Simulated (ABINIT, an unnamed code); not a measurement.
**AlN (Fm-3m): a worked LO-TO splitting**

Wanted: the LO mode of AlN (Fm-3m) from the TO mode and the field response.

Method: DFT LDA, scalar-relativistic, plane waves, PseudoDojo norm-conserving pseudopotentials, in ABINIT 10.8.3.

## 1. Set-up

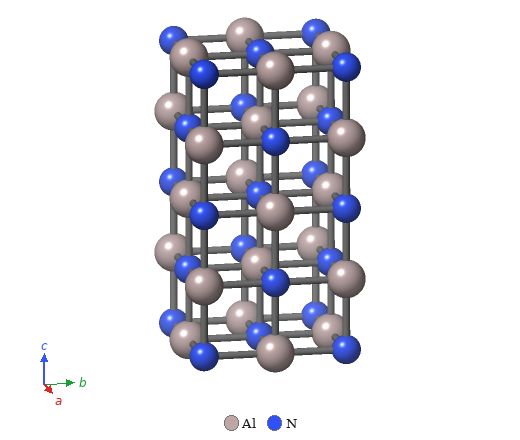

Start, viewed slightly off an axis; aluminium light grey, nitrogen blue. 1×1×2 cells are drawn. This picture shows the conventional cell, with its axes. Some periodic images of atoms are drawn too.

This is the cell after its relaxation at this level of theory, not the database cell from which that began.

## 2. What the response run gave

A linear-response run on the relaxed cell, with the response to an electric field; only its zone-centre results are used. Cutoff 36 Ha, k mesh 6×6×6 with shifts.

Numbers of over 12 decimals in the logs are rounded to 6 here.

What it wrote:

```text
[banners, grids, parts of the stress and lines that vanish by symmetry left out]
- input  file    -> dfpt_gamma.abi
- output file    -> dfpt_gamma.abo
- root for input  files -> dfpt_gammai
[...]
DATASET    1 : space group Fm -3 m (#225); Bravais cF (face-center cubic)
[...]
nfft =       27000          nkpt =         432
[...]
DATASET    2 : space group Fm -3 m (#225); Bravais cF (face-center cubic)
[...]
nfft =       27000          nkpt =         432
[...]
== DATASET  1 ==================================================================
[...]
cutoff_energies: {ecut:  36.0, pawecutdg:  -1.0, }
[...]
-  7.00000   5.00000  180309                  znucl, zion, pspdat
[...]
Perturbation : derivative vs k along direction   1
[...]
-ETOT  1  -16.827346885487     -1.683E+01 2.503E+00 0.000E+00
 ETOT  2  -16.876761826040     -4.941E-02 6.645E-02 0.000E+00
 ETOT  3  -16.877167578190     -4.058E-04 1.381E-04 0.000E+00
 ETOT  4  -16.877172481438     -4.903E-06 7.606E-06 0.000E+00
 ETOT  5  -16.877172553683     -7.225E-08 5.487E-08 0.000E+00
[...]
At SCF step   13   max residual=  9.99E-21 < tolwfr=  1.00E-20 =>converged.
[...]
Perturbation : derivative vs k along direction   2
[...]
-ETOT  1  -16.827346884261     -1.683E+01 2.503E+00 0.000E+00
[...]
At SCF step   13   max residual=  9.99E-21 < tolwfr=  1.00E-20 =>converged.
[...]
Perturbation : derivative vs k along direction   3
[...]
-ETOT  1  -16.827346883035     -1.683E+01 2.503E+00 0.000E+00
[...]
At SCF step   13   max residual=  9.99E-21 < tolwfr=  1.00E-20 =>converged.
[...]
1        1       1.3976226020    0.0000000000
     1        2      -0.6988113010   -0.0000000000
     1        3      -0.6988113010   -0.0000000000
     2        1      -0.6988113010   -0.0000000000
     2        2       1.3976226020   -0.0000000000
     2        3       0.6988113010   -0.0000000000
     3        1      -0.6988113010   -0.0000000000
     3        2       0.6988113010   -0.0000000000
     3        3       1.3976226020   -0.0000000000
[...]
== DATASET  2 ==================================================================
[...]
cutoff_energies: {ecut:  36.0, pawecutdg:  -1.0, }
[...]
Perturbation : displacement of atom   1   along direction   1
[...]
-ETOT  1   2.439670     -1.420E+01 1.227E-01 2.963E+02
[...]
At SCF step    8       vres2   =  3.10E-13 < tolvrs=  1.00E-10 =>converged.
[...]
At SCF step    7       vres2   =  1.77E-12 < tolvrs=  1.00E-10 =>converged.
[...]
-ETOT  1   1.354641     -6.771E+00 2.981E+00 5.358E+02
[...]
ETOT  6   1.216988     -1.289E-10 1.245E-11 1.621E-09
 ETOT  7   1.216988     -1.444E-12 2.681E-13 1.689E-12
 At SCF step    7       vres2   =  1.69E-12 < tolvrs=  1.00E-10 =>converged.
[...]
Dielectric tensor, in cartesian coordinates,
[...]
1    4   1    4         4.9556913489        -0.0000000000
   1    4   2    4        -0.0000000000        -0.0000000000
   1    4   3    4        -0.0000000000        -0.0000000000
   2    4   1    4         0.0000000000        -0.0000000000
   2    4   2    4         4.9556913489        -0.0000000000
   2    4   3    4         0.0000000000        -0.0000000000
   3    4   1    4        -0.0000000000        -0.0000000000
   3    4   2    4         0.0000000000        -0.0000000000
   3    4   3    4         4.9556913489        -0.0000000000
  Effective charges, in cartesian coordinates,
[...]
1    1   1    4         2.9268778633         0.0000000000
   2    1   1    4        -0.0000000000         0.0000000000
   3    1   1    4         0.0000000000         0.0000000000
   1    2   1    4        -2.9270523576         0.0000000000
   2    2   1    4         0.0000000000         0.0000000000
[...]
Effective charges, in cartesian coordinates,
[...]
Rigid-atom elastic tensor , in cartesian coordinates,
[...]
Rigid-atom proper piezoelectric tensor, in cartesian coordinates,
[...]
2    4   2    6         0.0000000000         0.0000000000
   2    4   3    6         0.0000000000         0.0000000000
   3    4   1    5         0.0000000000         0.0000000000
   3    4   2    5         0.0000000000         0.0000000000
   3    4   3    5         0.0000000000         0.0000000000
   3    4   1    6         0.0000000000         0.0000000000
   3    4   2    6         0.0000000000         0.0000000000
   3    4   3    6         0.0000000000         0.0000000000
  Phonon wavevector (reduced coordinates) :  0.00000  0.00000  0.00000
 Phonon energies in Hartree :
[...]
Phonon frequencies in cm-1    :
-  1.581745E+00  1.581745E+00  1.581745E+00  4.840121E+02  4.840121E+02
-  4.840121E+02
  Phonon at Gamma, with non-analyticity in the
[...]
Phonon energies in Hartree :
[...]
Phonon frequencies in cm-1    :
-  1.581745E+00  1.581745E+00  1.581754E+00  4.840121E+02  4.840121E+02
-  8.996088E+02
  Phonon at Gamma, with non-analyticity in the
[...]
Phonon energies in Hartree :
[...]
Phonon frequencies in cm-1    :
-  1.581745E+00  1.581745E+00  1.581754E+00  4.840121E+02  4.840121E+02
-  8.996088E+02
  Phonon at Gamma, with non-analyticity in the
[...]
Phonon energies in Hartree :
[...]
Phonon frequencies in cm-1    :
-  1.581745E+00  1.581745E+00  1.581754E+00  4.840121E+02  4.840121E+02
-  8.996088E+02
[...]
fcart2     0.0000000000E+00  0.0000000000E+00  0.0000000000E+00
           strten2     0.0000000000E+00  0.0000000000E+00  0.0000000000E+00
================================================================================
```

| quantity | value |
| --- | --- |
| cell volume Ω (Å³) | 16.045 |
| mass of Al (u) | 26.982 |
| mass of N (u) | 14.007 |
| Born charge of Al, raw (e) | 2.927 |
| Born charge of N, raw (e) | -2.927 |
| ε∞ | 4.956 |
| ω(TO) after the sum rule (cm⁻¹) | 484.0 |

## 3. The calculation

The charges must sum to zero over the cell; taking off their mean, 0.000 e, leaves Z* = 2.927 e on Al. In the polar mode Al moves against N, so the reduced mass is μ = 26.98 × 14.01 / 40.99 = 9.220 u.

A longitudinal wave builds up a field that adds to the restoring force: ω(LO)² = ω(TO)² + 4π Z*² / (μ Ω ε∞), in Hartree atomic units. With μ = 16808 electron masses and Ω = 108.27 bohr³ the second term is 1.1938e-05 Ha², or 575023 cm⁻² (1 Ha = 219474.6 cm⁻¹).

So ω(LO) = √(234266 + 575023) = 899.6 cm⁻¹, and by the Lyddane-Sachs-Teller relation ε₀ = ε∞ (ω(LO)/ω(TO))² = 17.12.

## 4. Check against the program

The analysis program adds the same non-analytic term to the full matrix.

What it wrote:

```text
[banners, grids, parts of the stress and lines that vanish by symmetry left out]
-outvars_anaddb: echo values of input variables ----------------------

 Flags :
[...]
Dielectric Tensor and Effective Charges
[...]
Effective charge tensors after
[...]
Phonon wavevector (reduced coordinates) :  0.00000  0.00000  0.00000
 Phonon energies in Hartree :
[...]
Phonon energies in meV     :
-  0.000000E+00  0.000000E+00  0.000000E+00  6.000923E+01  6.000923E+01
-  6.000923E+01
 Phonon frequencies in cm-1    :
-  0.000000E+00  0.000000E+00  0.000000E+00  4.840071E+02  4.840071E+02
-  4.840071E+02
 Phonon frequencies in Thz     :
-  0.000000E+00  0.000000E+00  0.000000E+00  1.451017E+01  1.451017E+01
-  1.451017E+01
 Phonon energies in Kelvin  :
-  0.000000E+00  0.000000E+00  0.000000E+00  6.963782E+02  6.963782E+02
-  6.963782E+02
[...]
-  1  0.00000000E+00  0.00000000E+00  3.65839095E-03
-     0.00000000E+00  0.00000000E+00  0.00000000E+00
-  2  0.00000000E+00  0.00000000E+00  3.65839079E-03
-     0.00000000E+00  0.00000000E+00  0.00000000E+00
[...]
-  1  0.00000000E+00 -3.65839094E-03  0.00000000E+00
-     0.00000000E+00  0.00000000E+00  0.00000000E+00
-  2  0.00000000E+00 -3.65839079E-03  0.00000000E+00
-     0.00000000E+00  0.00000000E+00  0.00000000E+00
[...]
-  1  3.65839094E-03  0.00000000E+00  0.00000000E+00
-     0.00000000E+00  0.00000000E+00  0.00000000E+00
-  2  3.65839079E-03  0.00000000E+00  0.00000000E+00
-     0.00000000E+00  0.00000000E+00  0.00000000E+00
[...]
-  1  2.68649338E-07 -7.30058428E-07  2.63587767E-03
-     0.00000000E+00  0.00000000E+00  0.00000000E+00
-  2 -5.17506065E-07  1.40633015E-06 -5.07755832E-03
-     0.00000000E+00  0.00000000E+00  0.00000000E+00
[...]
-  1  5.72442418E-07  2.63587762E-03  7.30000071E-07
-     0.00000000E+00  0.00000000E+00  0.00000000E+00
-  2 -1.10271041E-06 -5.07755822E-03 -1.40621774E-06
-     0.00000000E+00  0.00000000E+00  0.00000000E+00
[...]
-  1  2.63587771E-03 -5.72367991E-07 -2.68807871E-07
-     0.00000000E+00  0.00000000E+00  0.00000000E+00
-  2 -5.07755839E-03  1.10256704E-06  5.17811450E-07
-     0.00000000E+00  0.00000000E+00  0.00000000E+00
[...]
-     1         -0.000000     0.000000     0.000000     0.000000
-     2          0.000000    -0.000000     0.000000     0.000000
-     3          0.000000     0.000000    -0.000000     0.000000
-     4          0.000402    -0.001093     3.946354     3.946354
-     5          0.000857     3.946354     0.001093     3.946354
-     6          3.946354    -0.000857    -0.000402     3.946354
[...]
-   1     Real    0.0000E+00  0.0000E+00  0.0000E+00  0.0000E+00  0.0000E+00  0.0000E+00  0.0000E+00
[...]
-  2.696933E+01
 Phonon energies in Kelvin  :
-  0.000000E+00  0.000000E+00  0.000000E+00  6.963782E+02  6.963782E+02
-  1.294324E+03
[...]
-  1  0.00000000E+00  0.00000000E+00  3.65839095E-03
-     0.00000000E+00  0.00000000E+00  0.00000000E+00
-  2  0.00000000E+00  0.00000000E+00  3.65839079E-03
-     0.00000000E+00  0.00000000E+00  0.00000000E+00
[...]
Phonon at Gamma, with non-analyticity in the
[...]
Phonon energies in Hartree :
[...]
Phonon energies in meV     :
-  0.000000E+00  0.000000E+00  0.000000E+00  6.000923E+01  6.000923E+01
-  1.115362E+02
 Phonon frequencies in cm-1    :
-  0.000000E+00  0.000000E+00  0.000000E+00  4.840071E+02  4.840071E+02
-  8.996000E+02
 Phonon frequencies in Thz     :
-  0.000000E+00  0.000000E+00  0.000000E+00  1.451017E+01  1.451017E+01
-  2.696933E+01
 Phonon energies in Kelvin  :
-  0.000000E+00  0.000000E+00  0.000000E+00  6.963782E+02  6.963782E+02
-  1.294324E+03
[...]
Phonon at Gamma, with non-analyticity in the
[...]
Phonon energies in Hartree :
[...]
Phonon energies in meV     :
-  0.000000E+00  0.000000E+00  0.000000E+00  6.000923E+01  6.000923E+01
-  1.115362E+02
 Phonon frequencies in cm-1    :
-  0.000000E+00  0.000000E+00  0.000000E+00  4.840071E+02  4.840071E+02
-  8.996000E+02
 Phonon frequencies in Thz     :
-  0.000000E+00  0.000000E+00  0.000000E+00  1.451017E+01  1.451017E+01
-  2.696933E+01
 Phonon energies in Kelvin  :
-  0.000000E+00  0.000000E+00  0.000000E+00  6.963782E+02  6.963782E+02
-  1.294324E+03
[...]
-  1  5.40778936E-07 -3.65839087E-03 -3.87657595E-07
-     0.00000000E+00  0.00000000E+00  0.00000000E+00
-  2  5.40741957E-07 -3.65839075E-03 -3.87694534E-07
-     0.00000000E+00  0.00000000E+00  0.00000000E+00
[...]
-  1  3.65839088E-03  5.40719662E-07  3.20974802E-07
-     0.00000000E+00  0.00000000E+00  0.00000000E+00
-  2  3.65839076E-03  5.40756604E-07  3.21011754E-07
-     0.00000000E+00  0.00000000E+00  0.00000000E+00
[...]
-  1  4.68961180E-04  1.58458027E-03 -2.05354145E-03
-     0.00000000E+00  0.00000000E+00  0.00000000E+00
-  2 -9.03371870E-04 -3.05241734E-03  3.95578921E-03
-     0.00000000E+00  0.00000000E+00  0.00000000E+00
[...]
-  1  2.10047055E-03 -1.45636757E-03 -6.44102980E-04
-     0.00000000E+00  0.00000000E+00  0.00000000E+00
-  2 -4.04618994E-03  2.80543796E-03  1.24075198E-03
-     0.00000000E+00  0.00000000E+00  0.00000000E+00
[...]
Direction                     Dielectric constant
[...]
Elastic Tensor (clamped ion) (unit:10^2GP):
[...]
Elastic Tensor (relaxed ion) (unit:10^2GP):
[...]
-0.0000000  -0.0000000   0.0000000  -0.0000000   0.3023989   0.0000000
  -0.0000000  -0.0000000   0.0000000  -0.0000000   0.0000000   0.3023989
-
```

| quantity | by hand | program |
| --- | --- | --- |
| ω(LO) (cm⁻¹) | 899.6 | 899.6 |
| ε₀ | 17.12 | 17.12 |

## 5. Results

```
TO mode                    : 484.0 cm⁻¹
LO mode                    : 899.6 cm⁻¹
static dielectric constant : 17.12
```

In words: The LO mode of AlN (Fm-3m) lies at 900 cm⁻¹, 416 cm⁻¹ above the TO mode; the formula meets the program within 0.1 cm⁻¹, as it must for a cubic crystal with one polar mode. ω(LO)² − ω(TO)² goes with Z*²/ε∞: an error of 5 % in ε∞ would move the LO mode by 15.3 cm⁻¹, and semilocal functionals tend to overestimate ε∞. These are harmonic values at zero temperature, at the volume of this functional, for the structure held cubic; stability elsewhere in the zone is no part of this calculation.

Wall times in the study that this comes from, which may hold more runs than are used here (ABINIT, LDA, AlN, 2 atoms, k-mesh 6×6×6, cutoff 36 Ha), on shared hosts:

| run | hardware | wall time |
| --- | --- | --- |
| single point | 2 MPI ranks of Arm Neoverse N1 | 7 s |
| zone-centre linear response | 2 MPI ranks of Arm Neoverse N1 | 5.5 min |
| zone-centre analysis | 1 thread of Arm Neoverse N1 | 0.56 s |

Each time is that of one step. Some steps read the files of earlier runs, which need not all be listed here.

[Host names and launcher messages were left out of these logs when they were recorded.]

[Logs are printed without paths, hosts, clocks, repeated set-up lines and the standing remarks that a program may print on its own settings, such as how far it seeks lower states.]

[Hosts, paths, dates, database ids (printed as entryN), source tags and the programs' standing remarks are cut or masked in the printed files.]
